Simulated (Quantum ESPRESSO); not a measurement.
# Bands by layer and vacuum level of the (210) face of fcc Al (12-atom slab), part 5 of 11

Aim: the bands that angle-resolved photoemission would see on the (210) face of fcc Al (12-atom slab), and the vacuum level.

Quantum ESPRESSO 7.5; DFT, PBEsol, plane waves, ultrasoft GBRV pseudopotentials, scalar-relativistic.

So far. Step 2 (The crystal that the slab is cut from: self-consistent …): The run ends at a pressure of -2.10 GPa. Step 4 (Projected DOS and spectra): At the Fermi level the DOS is 0.45 states/eV a cell, and on the broadened curves Al 3p holds 59 % of the total there.

## 8. Projected DOS and spectra

projwfc.x splits the states by atom and shell, which the spectra need, since each shell has its own cross section.

Contents of projwfc.in:

```
&projwfc
  prefix = 'pes'
  outdir = './tmp'
  filpdos = 'pes'
  ngauss = 0
  degauss = 0.01102
  DeltaE = 0.05
  Emin = -28.8
  Emax = 13.2
/
```

Run with:

```bash
> OMP_NUM_THREADS=1 mpirun -n 8 projwfc.x -in projwfc.in > projwfc.out
```

The log of the run:

```text
[banner, memory and clock lines left out]
Program PROJWFC v.7.5 starts

          URL

     ./tmp/pes.save/

     IMPORTANT: XC functional enforced from input :
     Exchange-correlation= PBESOL
                           (   1   4  10   8   0   0   0)
     Any further DFT definition will be discarded
     Please, verify this is what you really want

     negative rho (up, down):  3.227E-04 0.000E+00

     Gaussian broadening (read from input): ngauss,degauss=   0    0.011020

     Calling projwave ....
     one sub-group per band group will be used

     linear algebra parallelized on   4 procs

  Problem Sizes
  natomwfc =           48
  nx       =           24
  nbnd     =           29
  nkstot   =          164
  npwx     =         1600
  nkb      =          108

     Atomic states used for projection
     (read from pseudopotential files):

     state #   1: atom   1 (Al ), wfc  1 (l=0 m= 1)
     state #   2: atom   1 (Al ), wfc  2 (l=1 m= 1)
     state #   3: atom   1 (Al ), wfc  2 (l=1 m= 2)
     state #   4: atom   1 (Al ), wfc  2 (l=1 m= 3)
     state #   5: atom   2 (Al ), wfc  1 (l=0 m= 1)
     state #   6: atom   2 (Al ), wfc  2 (l=1 m= 1)
     state #   7: atom   2 (Al ), wfc  2 (l=1 m= 2)
     state #   8: atom   2 (Al ), wfc  2 (l=1 m= 3)
     state #   9: atom   3 (Al ), wfc  1 (l=0 m= 1)
     state #  10: atom   3 (Al ), wfc  2 (l=1 m= 1)
     state #  11: atom   3 (Al ), wfc  2 (l=1 m= 2)
     state #  12: atom   3 (Al ), wfc  2 (l=1 m= 3)
     state #  13: atom   4 (Al ), wfc  1 (l=0 m= 1)
     state #  14: atom   4 (Al ), wfc  2 (l=1 m= 1)
     state #  15: atom   4 (Al ), wfc  2 (l=1 m= 2)
     state #  16: atom   4 (Al ), wfc  2 (l=1 m= 3)
[...]
state #  41: atom  11 (Al ), wfc  1 (l=0 m= 1)
     state #  42: atom  11 (Al ), wfc  2 (l=1 m= 1)
     state #  43: atom  11 (Al ), wfc  2 (l=1 m= 2)
     state #  44: atom  11 (Al ), wfc  2 (l=1 m= 3)
     state #  45: atom  12 (Al ), wfc  1 (l=0 m= 1)
     state #  46: atom  12 (Al ), wfc  2 (l=1 m= 1)
     state #  47: atom  12 (Al ), wfc  2 (l=1 m= 2)
     state #  48: atom  12 (Al ), wfc  2 (l=1 m= 3)

 k =   0.0000000000  0.0000000000  0.0000000000
==== e(   1) =    -9.61724 eV ====
     psi = 0.126*[#  21]+0.126*[#  25]+0.111*[#  17]+0.111*[#  29]+0.089*[#  13]
          +0.089*[#  33]+0.060*[#   9]+0.060*[#  37]+0.032*[#   5]+0.032*[#  41]
          +0.021*[#   1]+0.021*[#  45]+0.015*[#   6]+0.015*[#  42]+0.015*[#  10]
          +0.015*[#  38]+0.014*[#   2]+0.014*[#  46]+0.010*[#  14]+0.010*[#  34]
          +0.004*[#  18]+0.004*[#  30]
    |psi|^2 = 0.994
==== e(   2) =    -8.76353 eV ====
     psi = 0.086*[#   9]+0.086*[#  37]+0.084*[#  22]+0.084*[#  26]+0.075*[#  13]
          +0.075*[#  33]+0.064*[#   5]+0.064*[#  41]+0.051*[#  18]+0.051*[#  30]
          +0.047*[#   1]+0.047*[#  45]+0.037*[#  17]+0.037*[#  29]+0.022*[#   2]
          +0.022*[#  46]+0.015*[#  14]+0.015*[#  34]+0.012*[#   6]+0.012*[#  42]
          +0.005*[#  21]+0.005*[#  25]
    |psi|^2 = 0.994
==== e(   3) =    -7.46818 eV ====
     psi = 0.105*[#  14]+0.105*[#  34]+0.080*[#  18]+0.080*[#  30]+0.074*[#   5]
          +0.074*[#  41]+0.068*[#   1]+0.068*[#  45]+0.049*[#   9]+0.049*[#  37]
          +0.040*[#  10]+0.040*[#  38]+0.039*[#  21]+0.039*[#  25]+0.013*[#   2]
          +0.013*[#  46]+0.013*[#  22]+0.013*[#  26]+0.008*[#  17]+0.008*[#  29]
          +0.007*[#  13]+0.007*[#  33]
    |psi|^2 = 0.994
==== e(   4) =    -5.73092 eV ====
     psi = 0.114*[#  10]+0.114*[#  38]+0.087*[#   1]+0.087*[#  45]+0.072*[#  22]
          +0.072*[#  26]+0.069*[#  14]+0.069*[#  34]+0.060*[#   5]+0.060*[#  41]
          +0.042*[#  17]+0.042*[#  29]+0.022*[#   6]+0.022*[#  42]+0.015*[#  13]
          +0.015*[#  33]+0.009*[#  21]+0.009*[#  25]+0.004*[#   9]+0.004*[#  37]

    |psi|^2 = 0.995
==== e(   5) =    -3.65430 eV ====
     psi = 0.105*[#   1]+0.105*[#  45]+0.088*[#  18]+0.088*[#  30]+0.085*[#   6]
          +0.085*[#  42]+0.084*[#  10]+0.084*[#  38]+0.029*[#  21]+0.029*[#  25]
          +0.029*[#   5]+0.029*[#  41]+0.027*[#  22]+0.027*[#  26]+0.023*[#  13]
          +0.023*[#  33]+0.011*[#   2]+0.011*[#  46]+0.008*[#   9]+0.008*[#  37]
          +0.002*[#  11]+0.002*[#  39]+0.002*[#   7]+0.002*[#  43]+0.002*[#  17]
          +0.002*[#  29]+0.001*[#  14]+0.001*[#  34]
    |psi|^2 = 0.992
==== e(   6) =    -2.59378 eV ====
     psi = 0.126*[#  15]+0.126*[#  35]+0.106*[#  19]+0.106*[#  31]+0.072*[#  21]
[...]
+0.001*[#  47]
    |psi|^2 = 0.993
==== e(   7) =    -2.57284 eV ====
     psi = 0.181*[#  23]+0.181*[#  27]+0.065*[#  19]+0.065*[#  31]+0.058*[#  13]
[...]
+0.001*[#  38]
    |psi|^2 = 0.991
==== e(   8) =    -1.89887 eV ====
     psi = 0.138*[#  15]+0.138*[#  35]+0.109*[#  11]+0.109*[#  39]+0.046*[#   5]
[...]
+0.002*[#  25]
    |psi|^2 = 0.994
==== e(   9) =    -1.76137 eV ====
     psi = 0.082*[#   7]+0.082*[#  43]+0.059*[#   9]+0.059*[#  37]+0.050*[#  11]
[...]
+0.001*[#   5]+0.001*[#  41]
    |psi|^2 = 0.983
==== e(  10) =    -1.44475 eV ====
     psi = 0.106*[#   6]+0.106*[#  42]+0.063*[#   2]+0.063*[#  46]+0.060*[#  14]
[...]
|psi|^2 = 0.979
==== e(  11) =    -0.74388 eV ====
     psi = 0.117*[#   7]+0.117*[#  43]+0.099*[#   3]+0.099*[#  47]+0.065*[#  23]
[...]
|psi|^2 = 0.983
==== e(  12) =    -0.09466 eV ====
     psi = 0.096*[#   5]+0.096*[#  41]+0.072*[#  21]+0.072*[#  25]+0.050*[#   3]
[...]
+0.002*[#   6]+0.002*[#  42]
    |psi|^2 = 0.939
==== e(  13) =     0.19979 eV ====
     psi = 0.168*[#  16]+0.168*[#  36]+0.166*[#  24]+0.166*[#  28]+0.034*[#  15]
[...]
+0.003*[#   3]+0.003*[#  47]+0.003*[#  11]+0.003*[#  39]
    |psi|^2 = 0.986
==== e(  14) =     0.23856 eV ====
     psi = 0.204*[#  20]+0.204*[#  32]+0.098*[#  12]+0.098*[#  40]+0.093*[#  24]
[...]
|psi|^2 = 0.988
==== e(  15) =     0.51605 eV ====
     psi = 0.188*[#   2]+0.188*[#  46]+0.077*[#   6]+0.077*[#  42]+0.053*[#  18]
[...]
+0.002*[#   7]+0.002*[#  43]
    |psi|^2 = 0.978
==== e(  16) =     0.93432 eV ====
     psi = 0.204*[#  16]+0.204*[#  36]+0.086*[#   8]+0.086*[#  44]+0.065*[#   4]
[...]
+0.002*[#  24]+0.002*[#  28]
    |psi|^2 = 0.973
[...]
+0.001*[#  22]+0.001*[#  26]+0.001*[#   2]+0.001*[#  46]
[...]
+0.006*[#  43]
[...]
+0.002*[#  40]+0.002*[#  14]+0.002*[#  34]
[...]
+0.001*[#  42]
[...]
+0.002*[#  35]+0.001*[#  12]+0.001*[#  40]
[...]
+0.005*[#  19]+0.005*[#  31]+0.002*[#  15]+0.002*[#  35]
[...]
+0.002*[#  44]+0.001*[#   5]+0.001*[#  41]
[...]
+0.002*[#  46]+0.002*[#  21]+0.002*[#  25]
[...]
+0.001*[#  32]
[...]
+0.003*[#  23]+0.003*[#  27]+0.001*[#  11]+0.001*[#  39]
[...]
k =   0.0000000000  0.0745355984  0.0000000000
[...]
+0.001*[#   8]+0.001*[#  44]
[...]
+0.001*[#  20]+0.001*[#  32]
[...]
+0.002*[#  48]+0.001*[#  12]+0.001*[#  40]
[...]
+0.001*[#   4]+0.001*[#  48]+0.001*[#   8]+0.001*[#  44]
[...]
+0.002*[#  29]+0.001*[#  14]+0.001*[#  34]
[...]
+0.001*[#  48]
[...]
+0.001*[#   8]+0.001*[#  44]+0.001*[#  46]
[...]
+0.003*[#  42]+0.003*[#  48]+0.001*[#  10]+0.001*[#  38]
[...]
+0.004*[#  20]+0.004*[#  32]+0.001*[#  24]+0.001*[#  28]
[...]
+0.002*[#  38]+0.001*[#  24]+0.001*[#  28]
[...]
+0.003*[#  40]
[...]
+0.001*[#  38]
[...]
+0.001*[#  33]
[...]
+0.001*[#   7]+0.001*[#  43]
[...]
+0.001*[#  39]+0.001*[#   8]
[...]
+0.001*[#  28]
[...]
+0.002*[#  42]
[...]
+0.002*[#  30]
[...]
+0.003*[#  28]+0.003*[#  36]+0.001*[#  20]+0.001*[#  32]
[...]
+0.001*[#  48]
[...]
+0.002*[#   2]+0.002*[#  46]+0.001*[#  14]+0.001*[#  34]
[...]
+0.002*[#  47]+0.001*[#  22]+0.001*[#  26]
[...]
+0.001*[#  12]+0.001*[#  40]
[...]
+0.001*[#  12]+0.001*[#  40]+0.001*[#  20]+0.001*[#  32]
[...]
+0.004*[#  36]+0.001*[#   1]+0.001*[#  45]
[...]
+0.002*[#  23]+0.002*[#  27]+0.001*[#   6]+0.001*[#  42]
[...]
+0.001*[#  31]
[...]
+0.001*[#  15]+0.001*[#  35]
[...]
k =   0.0000000000  0.1490711967  0.0000000000
[...]
+0.004*[#  18]+0.004*[#  30]+0.003*[#   4]+0.003*[#  48]
[...]
+0.004*[#  25]+0.004*[#  32]
[...]
+0.002*[#  32]
[...]
+0.001*[#  24]+0.001*[#  28]
[...]
+0.002*[#   6]+0.002*[#  42]+0.001*[#  21]+0.001*[#  25]
[...]
+0.002*[#   8]+0.002*[#  44]+0.001*[#   3]+0.001*[#  47]
[...]
+0.001*[#  16]+0.001*[#  21]+0.001*[#  25]+0.001*[#  36]
[...]
+0.001*[#  11]+0.001*[#  38]+0.001*[#  39]+0.001*[#  47]
[...]
+0.003*[#  35]+0.002*[#  24]+0.002*[#  28]
[...]
+0.003*[#  36]+0.003*[#  42]
[...]
+0.003*[#  28]+0.001*[#  14]+0.001*[#  34]
[...]
+0.003*[#  40]+0.002*[#   4]+0.002*[#  48]
[...]
+0.002*[#  21]+0.002*[#  25]+0.002*[#  40]
[...]
k =   0.0000000000  0.2236067951  0.0000000000
[...]
+0.002*[#  26]+0.002*[#  28]
[...]
k =   0.0000000000  0.2981423934  0.0000000000
[...]
+0.001*[#  22]+0.001*[#  26]
[...]
+0.002*[#  26]+0.002*[#  44]
[...]
+0.007*[#  23]+0.007*[#  27]+0.002*[#  10]+0.002*[#  38]
[...]
+0.003*[#  35]+0.002*[#  17]+0.002*[#  29]
[...]
+0.001*[#  12]+0.001*[#  40]+0.001*[#  44]
[...]
+0.001*[#  46]
[...]
+0.003*[#  44]
[...]
+0.005*[#  35]+0.005*[#  43]+0.005*[#  45]
[...]
+0.
[... cut ...]
= 0.153*[#   2]+0.153*[#  46]+0.047*[#  18]+0.047*[#  30]+0.041*[#   1]
[...]
+0.002*[#   7]+0.002*[#  43]
[...]
+0.004*[#  35]+0.002*[#   2]+0.002*[#  46]
[...]
+0.001*[#  19]+0.001*[#  31]
[...]
+0.003*[#  23]+0.003*[#  27]+0.002*[#  13]+0.002*[#  33]
[...]
+0.003*[#  21]+0.003*[#  25]
[...]
+0.002*[#  10]+0.002*[#  38]
[...]
+0.004*[#  45]+0.004*[#  18]+0.004*[#  30]
[...]
+0.002*[#  47]+0.001*[#   5]+0.001*[#  41]
[...]
+0.002*[#  22]+0.002*[#  26]+0.001*[#   8]+0.001*[#  44]
[...]
+0.002*[#  28]+0.002*[#   1]+0.002*[#  45]
[...]
+0.003*[#  20]+0.003*[#  32]+0.002*[#   8]+0.002*[#  44]
[...]
k =  -0.5000000000 -0.6708206093  0.0000000000
[...]
+0.002*[#  48]
[...]
+0.003*[#  23]+0.003*[#  27]+0.003*[#  21]+0.003*[#  25]
[...]
+0.003*[#  15]+0.003*[#  35]+0.001*[#  16]+0.001*[#  36]
[...]
+0.001*[#  26]
[...]
+0.001*[#  34]
[...]
+0.001*[#  47]
    |psi|^2 = 0.994
==== e(   8) =    -3.97540 eV ====
     psi = 0.078*[#   1]+0.078*[#  45]+0.056*[#   7]+0.056*[#  43]+0.047*[#  10]
[...]
+0.001*[#  44]
    |psi|^2 = 0.992
==== e(   9) =    -3.48459 eV ====
     psi = 0.109*[#   5]+0.109*[#  41]+0.054*[#   3]+0.054*[#  47]+0.052*[#  12]
[...]
|psi|^2 = 0.991
==== e(  10) =    -3.19082 eV ====
     psi = 0.089*[#   9]+0.089*[#  37]+0.075*[#   8]+0.075*[#  44]+0.055*[#  21]
[...]
+0.004*[#  36]+0.001*[#  13]+0.001*[#  33]
    |psi|^2 = 0.989
==== e(  11) =    -2.03854 eV ====
     psi = 0.120*[#   1]+0.120*[#  45]+0.056*[#  10]+0.056*[#  38]+0.052*[#  13]
[...]
+0.001*[#  20]+0.001*[#  32]+0.001*[#  41]+0.001*[#  44]
    |psi|^2 = 0.989
==== e(  12) =    -1.74085 eV ====
     psi = 0.074*[#   5]+0.074*[#  41]+0.062*[#   3]+0.062*[#  47]+0.055*[#  17]
[...]
+0.002*[#  25]+0.002*[#  40]+0.002*[#   9]+0.002*[#  37]
    |psi|^2 = 0.984
==== e(  13) =    -1.39556 eV ====
     psi = 0.067*[#  20]+0.067*[#  32]+0.058*[#   8]+0.058*[#  44]+0.053*[#  10]
[...]
+0.002*[#  29]
    |psi|^2 = 0.983
==== e(  14) =    -0.81288 eV ====
     psi = 0.079*[#  21]+0.079*[#  25]+0.073*[#  24]+0.073*[#  28]+0.063*[#  17]
[...]
+0.006*[#  45]+0.003*[#  11]+0.003*[#  39]+0.002*[#   4]+0.002*[#  48]
          +0.002*[#   2]+0.002*[#  46]
    |psi|^2 = 0.977
==== e(  15) =    -0.06164 eV ====
     psi = 0.073*[#   1]+0.073*[#  45]+0.066*[#   9]+0.066*[#  37]+0.041*[#  13]
          +0.041*[#  33]+0.037*[#  17]+0.037*[#  29]+0.035*[#  16]+0.035*[#  36]
          +0.034*[#  12]+0.034*[#  40]+0.030*[#   2]+0.030*[#  46]+0.026*[#   5]
          +0.026*[#  41]+0.018*[#  11]+0.018*[#  39]+0.017*[#   4]+0.017*[#  48]
          +0.015*[#  20]+0.015*[#  32]+0.014*[#  14]+0.014*[#  34]+0.010*[#  15]
          +0.010*[#  35]+0.008*[#   8]+0.008*[#  18]+0.008*[#  30]+0.008*[#  44]
          +0.008*[#   7]+0.008*[#  43]+0.008*[#  23]+0.008*[#  27]+0.007*[#  19]
          +0.007*[#  31]+0.006*[#  21]+0.006*[#  25]+0.006*[#  22]+0.006*[#  24]
          +0.006*[#  26]+0.006*[#  28]+0.006*[#   3]+0.006*[#  47]+0.003*[
```

The job ended after 5.2 s (8 MPI ranks of Arm Neoverse V1, shared host; 42 s of CPU time).

Numbers from this step:

| Item | Value |
| --- | --- |
| DOS at the Fermi level | 5.340 states/eV/cell |

The DOS has structure finer than the step of the table below, so its rows give means over 0.5 eV, whole bins alone (the curve runs from -11.2 to 1.95 eV). Peaks (eV: height): total -4.65: 4.62, 0.15: 5.79, 1.65: 6.70; Al 3p -4.65: 2.92, -2.25: 3.73, -0.55: 4.05, 1.65: 4.47; Al 3s -8.55: 0.989, -4.65: 1.66, -3.35: 1.40, -2.75: 1.48, -0.35: 1.62, 0.15: 1.61, 1.55: 1.72.

DOS against E, zero at the Fermi level; means over each step; values in states/eV/cell:

```
E (eV)  total  Al 3p  Al 3s
 -10.5  0.751  0.244  0.502
 -10.0   1.13  0.520  0.604
  -9.5   1.58  0.827  0.741
  -9.0   1.61  0.933  0.663
  -8.5   2.22   1.31  0.891
  -8.0   2.42   1.49  0.916
  -7.5   2.38   1.51  0.860
  -7.0   2.70   1.71  0.967
  -6.5   3.22   2.04   1.16
  -6.0   3.21   2.06   1.13
  -5.5   3.18   2.07   1.09
  -5.0   3.33   2.12   1.18
  -4.5   4.09   2.59   1.46
  -4.0   4.06   2.59   1.43
  -3.5   3.97   2.62   1.30
  -3.0   4.37   3.03   1.28
  -2.5   4.98   3.56   1.35
  -2.0   4.89   3.48   1.33
  -1.5   4.70   3.32   1.28
  -1.0   4.85   3.44   1.28
  -0.5   5.58   3.88   1.50
   0.0   5.48   3.76   1.49
   0.5   5.39   3.68   1.44
   1.0   5.01   3.33   1.34
   1.5   6.19   4.07   1.64
```

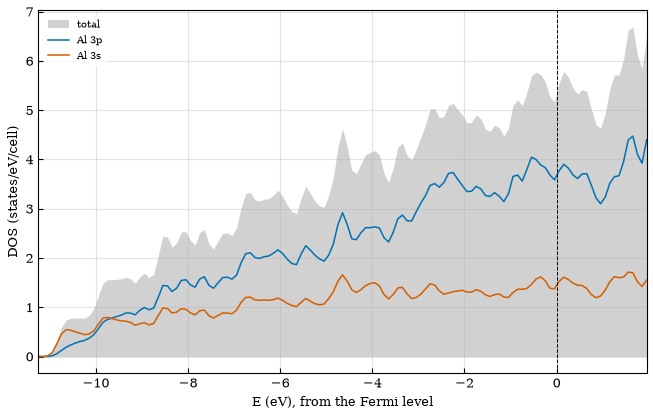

DOS, plotted against E.

This run's widths, added to any smearing of the DOS itself: Gaussian 0.6 eV, Lorentzian 0.1 eV. The intensity by binding energy, zero at the Fermi level; values in % of the maximum within 13 eV:

```
binding energy (eV)  21.2 eV  150 eV  1486.7 eV  2150 eV  5950 eV
                 -1     1.55    1.55       1.58     1.59     1.59
                  0     52.8    52.9       53.2     53.2     53.3
                  1     94.5    94.4       94.2     94.2     94.0
                  2     95.6    95.4       95.9     95.8     95.8
                  3     88.0    86.7       92.5     93.1     94.2
                  4     81.5    79.6       93.2     94.9     98.2
                  5     71.4    69.4       82.3     83.9     87.0
                  6     65.3    63.3       75.4     76.8     79.6
                  7     56.0    54.1       65.4     66.8     69.4
                  8     49.3    47.3       59.4     60.9     63.7
                  9     35.5    33.6       45.2     46.7     49.5
                 10     24.9    23.0       36.1     37.9     41.2
                 11     5.69    5.12       9.62     10.2     11.4
```

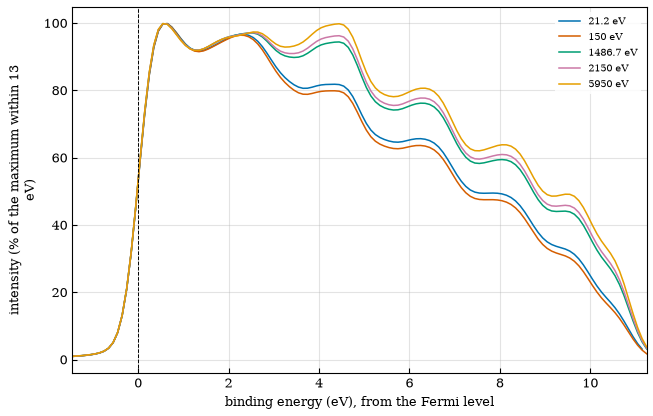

Intensity against binding energy.

Maxima picked by a test of local sharpness, so broad peaks and shoulders can be missing; peaks within 0.45 eV of a curve's cut are left out. Valence peaks, by row:

```
photon energy (eV)  binding energy (eV)  height (% of the maximum within 13 eV)  main shell  its share (%)
              21.2                6.222                                   65.67       Al 3p          52.09
              21.2                4.372                                   81.82       Al 3p          52.38
              21.2                2.322                                   96.71       Al 3p          62.06
              21.2               0.6215                                     100       Al 3p          62.65
               150                6.222                                   63.65       Al 3p          53.88
               150                4.322                                   79.88       Al 3p          54.51
               150                2.272                                   96.43       Al 3p          64.35
               150               0.6215                                     100       Al 3p          65.69
              1487                8.022                                   59.44       Al 3s          82.21
              1487                6.272                                   76.22       Al 3s           80.7
              1487                4.422                                   94.42       Al 3s           80.6
              1487                2.472                                    97.1       Al 3s           74.1
              1487               0.5715                                     100       Al 3s          73.76
              2150                8.072                                   60.96       Al 3s          86.48
              2150                6.272                                   77.75       Al 3s          85.15
              2150                4.422                                   96.26       Al 3s          85.08
              2150                2.522                                   97.18       Al 3s          79.85
              2150               0.5715                                     100       Al 3s          79.46
              5950                9.472                                   49.19       Al 3s          95.63
              5950                8.072                                   63.86       Al 3s          94.01
              5950                6.322                                   80.68       Al 3s          93.38
              5950                4.422                                    99.8       Al 3s          93.33
              5950                2.572                                   97.39       Al 3s          90.77
              5950               0.5715                                     100       Al 3s          90.51
```

Shapes are the site's partial DOS without matrix elements, which overweights lines from ligand s bands. Intensity against emission energy less the core level's binding energy, zero at the Fermi level; read off at these points; values in % of the unpolarised maximum:

```
emission energy less the core level's binding energy (eV)  Al K-beta  Al K-beta, E along x  Al K-beta, E along y  Al K-beta, E along z  Al L2,3
                                                    -11.0       3.96                  3.90                  3.87                  4.10     9.62
                                                    -10.0       16.7                  16.9                  16.8                  16.4     41.5
                                                     -9.0       29.8                  31.6                  31.3                  26.6     47.1
                                                     -8.0       43.1                  44.4                  43.9                  41.0     62.6
                                                     -7.0       51.6                  53.6                  53.1                  48.2     66.5
                                                     -6.0       60.4                  63.3                  62.3                  55.6     77.1
                                                     -5.0       66.6                  72.2                  69.3                  58.4     82.8
                                                     -4.0       75.9                  81.9                  78.0                  67.7     96.2
                                                     -3.0       89.3                  94.3                  93.2                  80.3     88.7
                                                     -2.4       99.4                  99.2                  97.6                   101     90.9
                                                     -2.2       99.9                  99.2                  96.9                   104     90.2
                                                     -2.0       99.1                  98.5                  96.1                   103     90.4
                                                     -1.0       97.3                  93.2                  94.2                   105     88.1
                                                     -0.5       94.8                  82.0                  85.3                   117     99.5
                                                      0.0       55.4                  46.1                  47.8                  71.4     49.8
                                                      1.0       6.54                  5.88                  5.98                  7.68   0.0578
```

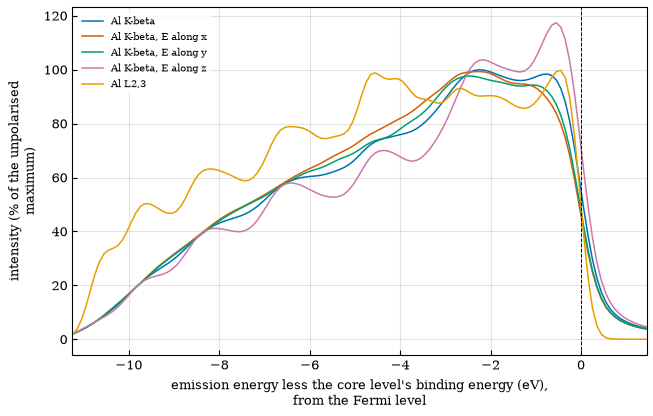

Intensity, plotted against emission energy less the core level's binding energy.

(Part 5 of 11 ends here.)

[Logs are printed without paths, hosts, clocks, repeated set-up lines and the standing remarks that a program may print on its own settings, such as how far it seeks lower states.]

[Hosts, paths, dates, database ids (printed as entryN), source tags and the programs' standing remarks are cut or masked in the printed files.]

[Maps of the electrostatic potential energy from the unnamed code leave out the sawtooth potential of an applied field or a dipole correction, so their vacuum need not be flat; work functions include it.]
